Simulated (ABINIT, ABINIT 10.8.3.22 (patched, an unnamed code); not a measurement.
**BN (P6_3mc): changed settings of a GW run in ABINIT**

A base run on BN (P6_3mc), then changed inputs.

Calculated with ABINIT 10.8.3.22 (patched build); PBEsol and many-body steps on it, plane waves.

The database entry behind the starting cell has ideal inner coordinates that were not refined, so it need not match the best structure at ambient conditions.

### 1. The starting structure

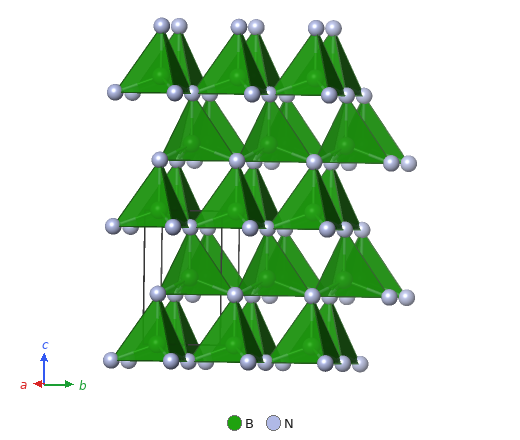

The starting structure, seen slightly off an axis (boron green, nitrogen light blue). 2×3×2 cells are drawn. Some periodic images of atoms are drawn too.

Coordinates:

```cif
data_structure
_symmetry_space_group_name_H-M 'P 1'
_symmetry_Int_Tables_number 1
_cell_length_a 2.5360
_cell_length_b 2.5360
_cell_length_c 4.1990
_cell_angle_alpha 90.000
_cell_angle_beta 90.000
_cell_angle_gamma 120.000
_cell_volume 23.39
loop_
_atom_site_label
_atom_site_type_symbol
_atom_site_fract_x
_atom_site_fract_y
_atom_site_fract_z
_atom_site_occupancy
B1 B 0.66667 0.33333 0.00000 1
B2 B 0.33333 0.66667 0.50000 1
N3 N 0.66667 0.33333 0.37500 1
N4 N 0.33333 0.66667 0.87500 1
```

The cell and positions come from the Crystallography Open Database and are kept as given unless a step says otherwise. This is not the form that BN usually takes at ambient conditions.

### 2. Screening, 3×3×2 mesh, 23 bands, screening to 114.3 eV

This step: ABINIT 10.8.3.22 (patched build); RPA screening on PBEsol, plane waves, norm-conserving pseudopotentials.

The RPA dielectric matrix is built and inverted for each q.

run.abi

```
acell 3*1.0 Angstrom
rprim 
  2.536000000002 -0.000000000000 0.000000000000
  -1.268000000000 2.196240423999 0.000000000000
  0.000000000000 0.000000000000 4.199000000000
ntypat 2
znucl 5 7
natom 4
typat 1 1 2 2
xred 
  0.666666666667 0.333333333333 0.000000000000
  0.333333333333 0.666666666667 0.500000000000
  0.666666666667 0.333333333333 0.375000000000
  0.333333333333 0.666666666667 0.875000000000
pp_dirpath "pseudos"
pseudos "B.upf, N.upf"
ecut 36
ngkpt 3 3 2
nshiftk 1
shiftk 0 0 0
kptopt 1
chksymbreak 0
istwfk *1
occopt 1
irdwfk 1
optdriver 3
nband 23
ecuteps 4.2
inclvkb 2
awtr 1
symchi 1
indata_prefix "in"
outdata_prefix "out"
tmpdata_prefix "tmp"
```

On the command line:

```sh
$ abinit run.abi > log
```

The program printed:

```text
.Version 10.8.3.22 of ABINIT. v10.8.2 released Aug 2026.

 Symmetries : space group P6_3 m c (#186); Bravais hP (primitive hexag.)
[... echo of the input left out ...]
== DATASET  1 ==================================================================
-   mpi_nproc: 1, omp_nthreads: -1 (-1 if OMP is not activated)

--- !DatasetInfo
iteration_state: {dtset: 1, }
dimensions: {natom: 4, nkpt: 6, mband: 23, nsppol: 1, nspinor: 1, nspden: 1, mpw: 1677, }
cutoff_energies: {ecut:  36.0, pawecutdg:  -1.0, }
electrons: {nelect:   1.60000000E+01, charge:   0.00000000E+00, occopt:   1.00000000E+00, tsmear:   1.00000000E-02, }

 SCREENING: Calculation of the susceptibility and dielectric matrices

 Based on a program developped by R.W. Godby, V. Olevano, G. Onida, and L. Reining.
 Incorporated in ABINIT by V. Olevano, G.-M. Rignanese, and M. Torrent.
.Using double precision arithmetic ; gwpc =  8

[... cell and pseudopotentials left out ...]
--------------------------------------------------------------------------------

 ==== K-mesh for the wavefunctions ====
 Number of points in the irreducible wedge :     6
[... list of points left out ...]
 Together with 12 symmetry operations and time-reversal symmetry
 yields    18 points in the full Brillouin Zone.

 ==== Q-mesh for the screening function ====
 Number of points in the irreducible wedge :     6
[... list of points left out ...]
 Together with 12 symmetry operations and time-reversal symmetry
 yields    18 points in the full Brillouin Zone.

 setmesh: FFT mesh size selected  =    15x   15x   30
          total number of points  =         6750

 vcoul_init : cutoff-mode = AUXILIARY_FUNCTION
 q-points for optical limit:   1
     1)      0.000010    0.000020    0.000030

- screening: taking advantage of time-reversal symmetry
- Maximum band index for partially occupied states nbvw = 8
- Remaining bands to be divided among processors   nbcw = 15
- Number of bands treated by each node ~15

 Number of electrons calculated from density =   16.0000; Expected =   16.0000
 average of density, n =  0.101379
 r_s =    1.3304
 omega_plasma =   30.7135 [eV]

 calculating chi0 at frequencies [eV] :
  1    0.000000E+00    0.000000E+00
  2    0.000000E+00    3.071353E+01

--------------------------------------------------------------------------------
  q-point number  1        q = ( 0.000000, 0.000000, 0.000000) [r.l.u.]
--------------------------------------------------------------------------------
[... chi0 elements left out ...]
 For q-point:  0.000010 0.000020 0.000030
  dielectric constant =   5.1957
  dielectric constant without local fields =   5.4719

  Average fulfillment of the sum rule on Im[epsilon] for q-point    1 :     36.85  [%]
[... wings left out ...]
  q-point number  2        q = ( 0.333333, 0.000000, 0.000000) [r.l.u.]
--------------------------------------------------------------------------------
[... chi0 elements left out ...]
  Average fulfillment of the sum rule on Im[epsilon] for q-point    2 :     49.72  [%]

 [... 4 further q-points ...]
```

It took 2.5 s on 1 MPI rank of Arm Neoverse V1, shared host; peak memory 0.08 GiB.

Numbers from this step:

```yaml
eps_infinity_with_local_fields_on_this_mesh_along_the_program_s_q_direction: 5.196
the_same_without_local_fields: 5.472
plasma_frequency: 30.71 eV
plane_waves_in_the_screening_matrix: 67
```

Local fields lower ε∞ by 5 %. On a Γ-centred mesh this coarse the value itself is usually too large, while a short band sum pulls it down.

### 3. Base

The self-energy is evaluated for the states that the input lists, and the levels follow from it, in one-shot runs by the linearised quasiparticle equation.

This step: G0W0 on PBEsol, plane waves, norm-conserving pseudopotentials.

run.abi, as its differences from that of step 2:

```diff
@@ -25,8 +25,17 @@
 irdwfk 1
-optdriver 3
+optdriver 4
 nband 23
+gwcalctyp 0
+ecutsigx 36
+symsigma 1
+nkptgw 2
+kptgw 
+  0.0000000000 0.0000000000 0.0000000000
+  0.3333333333 0.3333333333 0.0000000000
+bdgw 
+  7 10
+  7 11
 ecuteps 4.2
-inclvkb 2
-awtr 1
-symchi 1
+irdscr 1
+ppmodel 1
 indata_prefix "in"
```

On the command line:

```sh
$ abinit run.abi > log
```

The program printed:

```text
.Version 10.8.3.22 of ABINIT. v10.8.2 released Aug 2026.

 Symmetries : space group P6_3 m c (#186); Bravais hP (primitive hexag.)
[... echo of the input left out ...]
== DATASET  1 ==================================================================
-   mpi_nproc: 1, omp_nthreads: -1 (-1 if OMP is not activated)

--- !DatasetInfo
iteration_state: {dtset: 1, }
dimensions: {natom: 4, nkpt: 6, mband: 23, nsppol: 1, nspinor: 1, nspden: 1, mpw: 1677, }
cutoff_energies: {ecut:  36.0, pawecutdg:  -1.0, }
electrons: {nelect:   1.60000000E+01, charge:   0.00000000E+00, occopt:   1.00000000E+00, tsmear:   1.00000000E-02, }

 SIGMA: Calculation of the GW corrections

 Based on a program developped by R.W. Godby, V. Olevano, G. Onida, and L. Reining.
 Incorporated in ABINIT by V. Olevano, G.-M. Rignanese, and M. Torrent.
.Using double precision arithmetic ; gwpc =  8

[... cell and pseudopotentials left out ...]
--------------------------------------------------------------------------------

 ==== K-mesh for the wavefunctions ====
 Number of points in the irreducible wedge :     6
[... list of points left out ...]
 Together with 12 symmetry operations and time-reversal symmetry
 yields    18 points in the full Brillouin Zone.

 ==== Q-mesh for screening function ====
 Number of points in the irreducible wedge :     6
[... list of points left out ...]
 Together with 12 symmetry operations and time-reversal symmetry
 yields    18 points in the full Brillouin Zone.

 vcoul_init : cutoff-mode = AUXILIARY_FUNCTION
 q-points for optical limit:   1
     1)      0.000010    0.000020    0.000030
 setmesh: FFT mesh size selected  =    27x   27x   48
          total number of points  =        34992

 Number of electrons calculated from density =   16.0000; Expected =   16.0000
 average of density, n =  0.101379
 r_s =    1.3304
 omega_plasma =   30.7135 [eV]

 === KS Band Gaps ===
  >>>> For spin  1
   Minimum direct gap =   8.4459 [eV], located at k-point      :   0.0000  0.0000  0.0000
   Fundamental gap    =   5.0411 [eV], Top of valence bands at :   0.0000  0.0000  0.0000
                                       Bottom of conduction at :   0.3333  0.3333  0.0000
 SIGMA fundamental parameters:
 PLASMON POLE MODEL  1
 number of plane-waves for SigmaX                 1677
 number of plane-waves for SigmaC and W             67
 number of plane-waves for wavefunctions          1677
 number of bands                                    23
 number of independent spin polarizations            1
 number of spinorial components                      1
 number of k-points in IBZ                           6
 number of q-points in IBZ                           6
 number of symmetry operations                      12
 number of k-points in BZ                           18
 number of q-points in BZ                           18
 number of frequencies for dSigma/dE                 9
 frequency step for dSigma/dE [eV]                0.25
 number of omega for Sigma on real axis              0
 max omega for Sigma on real axis  [eV]           0.00
 zcut for avoiding poles [eV]                     0.10

 EPSILON^-1 parameters (SCR file):
 dimension of the eps^-1 matrix on file             67
 dimension of the eps^-1 matrix used                67
 number of plane-waves for wavefunctions          1677
 number of bands                                    23
 number of q-points in IBZ                           6
 number of frequencies                               2
 number of real frequencies                          1
 number of imag frequencies                          1

 matrix elements of self-energy operator (all in [eV])

 Perturbative Calculation

--- !SelfEnergy_ee
iteration_state: {dtset: 1, }
kpoint     : [   0.000,    0.000,    0.000, ]
spin       : 1
KS_gap     :    8.446
QP_gap     :   10.570
Delta_QP_KS:    2.124
data: !SigmaeeData |
     Band     E0 <VxcDFT>   SigX SigC(E0)      Z dSigC/dE  Sig(E)    E-E0       E
        7   8.522 -18.525 -22.211   4.009   0.835  -0.197 -18.256   0.269   8.792
        8   8.522 -18.525 -22.211   4.009   0.835  -0.197 -18.256   0.269   8.792
        9  16.968 -13.576  -6.745  -4.027   0.854  -0.171 -11.182   2.393  19.361
       10  16.968 -13.576  -6.745  -4.027   0.854  -0.171 -11.182   2.393  19.361

--- !SelfEnergy_ee
iteration_state: {dtset: 1, }
kpoint     : [   0.333,    0.333,    0.000, ]
spin       : 1
KS_gap     :   10.530
QP_gap     :   12.775
Delta_QP_KS:    2.245
data: !SigmaeeData |
     Band     E0 <VxcDFT>   SigX SigC(E0)      Z dSigC/dE  Sig(E)    E-E0       E
        7   3.033 -16.107 -21.018   4.428   0.823  -0.215 -16.505  -0.397   2.636
        8   3.033 -16.108 -21.018   4.428   0.823  -0.215 -16.505  -0.397   2.636
        9  13.563 -12.056  -6.379  -3.544   0.866  -0.155 -10.208   1.848  15.411
       10  22.069 -15.753  -7.525  -4.823   0.826  -0.210 -12.939   2.814  24.883
       11  22.069 -15.753  -7.525  -4.823   0.826  -0.210 -12.939   2.814  24.883

== END DATASET(S) ==============================================================
================================================================================

 -outvars: echo values of variables after computation  --------
           etotal      0.0000000000E+00
            nband          23
             nkpt           6
          spgroup         186
 [... the other variables as echoed above ...]

 Calculation completed.
```

Run time: 2.3 s. Hardware: 1 MPI rank; peak memory 0.09 GiB.

This step gave:

* G0W0 gap on the points computed: 6.619 eV
* starting gap on the mesh: 5.041 eV
* k of the valence top: 0, 0, 0
* k of the conduction bottom: 0.3333, 0.3333, 0
* Z at the valence top: 0.835
* Z at the conduction bottom: 0.866
* least direct G0W0 gap on the computed points: 10.57 eV

The gap on the mesh goes from 5.04 eV to 6.62 eV, a correction of +1.58 eV.

### 4. Scissors in G

run.abi, as its differences from that of step 3:

```diff
@@ -40,2 +40,3 @@
 ppmodel 1
+mbpt_sciss 1.0 eV
 indata_prefix "in"
```

On the command line:

```sh
$ abinit run.abi > log
```

The program printed:

```text
.Version 10.8.3.22 of ABINIT. v10.8.2 released Aug 2026.

 Symmetries : space group P6_3 m c (#186); Bravais hP (primitive hexag.)
[... echo of the input left out ...]
== DATASET  1 ==================================================================
-   mpi_nproc: 1, omp_nthreads: -1 (-1 if OMP is not activated)

--- !DatasetInfo
iteration_state: {dtset: 1, }
dimensions: {natom: 4, nkpt: 6, mband: 23, nsppol: 1, nspinor: 1, nspden: 1, mpw: 1677, }
cutoff_energies: {ecut:  36.0, pawecutdg:  -1.0, }
electrons: {nelect:   1.60000000E+01, charge:   0.00000000E+00, occopt:   1.00000000E+00, tsmear:   1.00000000E-02, }

 SIGMA: Calculation of the GW corrections

 Based on a program developped by R.W. Godby, V. Olevano, G. Onida, and L. Reining.
 Incorporated in ABINIT by V. Olevano, G.-M. Rignanese, and M. Torrent.
.Using double precision arithmetic ; gwpc =  8

[... cell and pseudopotentials left out ...]
--------------------------------------------------------------------------------

 ==== K-mesh for the wavefunctions ====
 Number of points in the irreducible wedge :     6
[... list of points left out ...]
 Together with 12 symmetry operations and time-reversal symmetry
 yields    18 points in the full Brillouin Zone.

 ==== Q-mesh for screening function ====
 Number of points in the irreducible wedge :     6
[... list of points left out ...]
 Together with 12 symmetry operations and time-reversal symmetry
 yields    18 points in the full Brillouin Zone.

 vcoul_init : cutoff-mode = AUXILIARY_FUNCTION
 q-points for optical limit:   1
     1)      0.000010    0.000020    0.000030
 setmesh: FFT mesh size selected  =    27x   27x   48
          total number of points  =        34992

 Number of electrons calculated from density =   16.0000; Expected =   16.0000
[...]
max omega for Sigma on real axis  [eV]           0.00
 zcut for avoiding poles [eV]                     0.10
 scissor energy [eV]                              1.00

 EPSILON^-1 parameters (SCR file):
 dimension of the eps^-1 matrix on file             67
 dimension of the eps^-1 matrix used                67
 number of plane-waves for wavefunctions          1677
 number of bands                                    23
 number of q-points in IBZ                           6
 number of frequencies                               2
 number of real frequencies                          1
 number of imag frequencies                          1

 matrix elements of self-energy operator (all in [eV])

 Perturbative Calculation

--- !SelfEnergy_ee
iteration_state: {dtset: 1, }
kpoint     : [   0.000,    0.000,    0.000, ]
spin       : 1
KS_gap     :    8.446
QP_gap     :   10.674
Delta_QP_KS:    2.228
data: !SigmaeeData |
     Band     E0 <VxcDFT>   SigX SigC(E0)      Z dSigC/dE  Sig(E)    E-E0       E
        7   8.522 -18.525 -22.211   4.040   0.836  -0.196 -18.229   0.296   8.818
        8   8.522 -18.525 -22.211   4.040   0.836  -0.196 -18.229   0.296   8.818
        9  16.968 -13.576  -6.745  -4.047   0.854  -0.171 -11.052   2.524  19.492
[...]
--- !SelfEnergy_ee
iteration_state: {dtset: 1, }
kpoint     : [   0.333,    0.333,    0.000, ]
spin       : 1
KS_gap     :   10.530
QP_gap     :   12.869
Delta_QP_KS:    2.339
data: !SigmaeeData |
     Band     E0 <VxcDFT>   SigX SigC(E0)      Z dSigC/dE  Sig(E)    E-E0       E
[...]
10  22.069 -15.753  -7.525  -4.841   0.827  -0.209 -12.779   2.974  25.043
       11  22.069 -15.753  -7.525  -4.841   0.827  -0.209 -12.779   2.974  25.043

== END DATASET(S) ==============================================================
================================================================================

 -outvars: echo values of variables after computation  --------
           etotal      0.0000000000E+00
            nband          23
             nkpt           6
          spgroup         186
 [... the other variables as echoed above ...]

 Calculation completed.
```

Wall time 2.3 s (1 MPI rank); peak memory 0.09 GiB.

This step gave:

- G0W0 gap on the points computed: 6.709 eV
- starting gap on the mesh: 5.041 eV
- k of the valence top: 0, 0, 0
- k of the conduction bottom: 0.3333, 0.3333, 0
- Z at the valence top: 0.836
- Z at the conduction bottom: 0.867
- least direct G0W0 gap on the computed points: 10.67 eV

### 5. Another k mesh than the file's

run.abi, as its differences from that of step 4:

```diff
@@ -17,3 +17,3 @@
 ecut 36
-ngkpt 3 3 2
+ngkpt 4 4 3
 nshiftk 1
@@ -40,3 +40,2 @@
 ppmodel 1
-mbpt_sciss 1.0 eV
 indata_prefix "in"
```

On the command line:

```sh
$ abinit run.abi > log
```

The program printed:

```text
.Version 10.8.3.22 of ABINIT. v10.8.2 released Aug 2026.

 Symmetries : space group P6_3 m c (#186); Bravais hP (primitive hexag.)
================================================================================
 Values of the parameters that define the memory need of the present run
     intxc =       0    ionmov =       0      iscf =       7    lmnmax =       4
     lnmax =       4     mgfft =      45  mpssoang =       2    mqgrid =    3001
     natom =       4  nloc_mem =       1    nspden =       1   nspinor =       1
    nsppol =       1      nsym =      12    n1xccc =    2501    ntypat =       2
    occopt =       1   xclevel =       2
-    mband =          23        mffmem =           1         mkmem =           8
       mpw =        1677          nfft =       32805          nkpt =           8
================================================================================
  Rough estimation (10% accuracy) of disk space for files :
================================================================================

--------------------------------------------------------------------------------
------------- Echo of variables that govern the present computation ------------
--------------------------------------------------------------------------------
 -outvars: echo values of preprocessed input variables --------
            acell      1.8897261259E+00  1.8897261259E+00  1.8897261259E+00 Bohr

             bdgw           7      10       7      11
      chksymbreak           0
             ecut      3.60000000E+01 Hartree
          ecuteps      4.20000000E+00 Hartree
         ecutsigx      3.60000000E+01 Hartree
          ecutwfn      3.60000000E+01 Hartree
-          fftalg         112
           irdscr           1
           irdwfk           1

[...]
SIGMA: Calculation of the GW corrections

 Based on a program developped by R.W. Godby, V. Olevano, G. Onida, and L. Reining.
 Incorporated in ABINIT by V. Olevano, G.-M. Rignanese, and M. Torrent.
.Using double precision arithmetic ; gwpc =  8

 Real(R)+Recip(G) space primitive vectors, cartesian coordinates (Bohr,Bohr^-1):
 R(1)=  4.7923455  0.0000000  0.0000000  G(1)=  0.2086661  0.1204734  0.0000000
 R(2)= -2.3961727  4.1502929  0.0000000  G(2)=  0.0000000  0.2409468  0.0000000
 R(3)=  0.0000000  0.0000000  7.9349600  G(3)=  0.0000000  0.0000000  0.1260246
 Unit cell volume ucvol=  1.5782348E+02 bohr^3
 Angles (23,13,12)=  9.00000000E+01  9.00000000E+01  1.20000000E+02 degrees

--- Pseudopotential description ------------------------------------------------
- B Generated using ONCVPSP code by D. R. Hamann
-  5.00000   3.00000  180301                  znucl, zion, pspdat
12 -116133 1 -1 1534                          pspcod,pspxc,lmax,lloc,mmax
     nproj     2     2
  pspatm : epsatm=    3.20154509
         --- l  ekb(1:nproj) -->
[...]
pspatm: atomic psp has been read  and splines computed

- N Generated using ONCVPSP code by D. R. Hamann
-  7.00000   5.00000  180301                  znucl, zion, pspdat
12 -116133 1 -1 1058                          pspcod,pspxc,lmax,lloc,mmax
     nproj     2     2
  pspatm : epsatm=    5.26508482
         --- l  ekb(1:nproj) -->
             0    7.464189    0.625868
             1   -4.309714   -1.012941
 pspatm: atomic psp has been read  and splines computed

   2.70932157E+02                                ecore*ucvol(ha*bohr**3)
--------------------------------------------------------------------------------

--- !ERROR
message: |
    Cannot continue, basic dimensions/parameters reported in the header do not agree with input file.
    Check consistency between the content of the WFK external file and the input file.

--- from the log ---
Cannot continue, basic dimensions/parameters reported in the header do not agree with input file.
    Check consistency between the content of the WFK external file and the input file.
```

Run time: 1.2 s. Hardware: 1 MPI rank; peak memory 0.05 GiB.

The run stopped with an error after 1.2 s.

The program's words: Cannot continue, basic dimensions/parameters reported in the header do not agree with input file. Check consistency between the content of the WFK external file and the input file.

The fault put into this input: another k mesh than the file's.

### 6. Side by side

Times are wall times on 1 MPI rank of Arm Neoverse V1, shared host, good to a factor of about two. A run's time includes the screening step that it read.

```csv
run,mesh,bands,screening cutoff (eV),DFT gap (eV),gap on the mesh (eV),direct (eV),ε∞ used,time
base,3×3×2,23,114.3,5.041,6.619,10.569,5.20,4.8 s
scissors in G,3×3×2,23,114.3,5.041,6.709,10.674,5.20,4.8 s
```

### 7. Summary of results

```yaml
base: 6.619 eV
scissors_in_g: 6.709 eV
known_limits: not at the basis limit; coarse k mesh
```

In words: Scissors in G: +0.090 eV against base (keys changed: mbpt_sciss). Bands and cutoff are finite, so the gap is not at the basis limit. The miss can reach some tenths of an eV and take either sign; the mesh is an error of its own. In the G0W0 runs levels were corrected at 2 k points alone, so a gap called «on the mesh» is the least over those, and an edge elsewhere would be missed. The 3×3×2 mesh is coarse for this cell, which bears on the long-range parts of exchange and screening.

[Paths, hosts, dates, memory and timing lines, banners, echoed tables and standing remarks are left out of the program output.]

[Logs are printed without paths, hosts, clocks, repeated set-up lines and the standing remarks that a program may print on its own settings, such as how far it seeks lower states.]

[Runs of the session that timed out or met a known fault of the program may be left out.]

[Hosts, paths, dates, database ids (printed as entryN), source tags and the programs' standing remarks are cut or masked in the printed files.]

[G0W0 gaps are taken among the corrected bands and points alone; a level outside them can change the order at an edge.]

[Where the unnamed code stands beside ABINIT at settings called matched, ABINIT's density can come from a denser mesh and the files from another edition; pairs whose starting gaps differed by over 0.03 eV were left out, so agreement reads better than it is.]
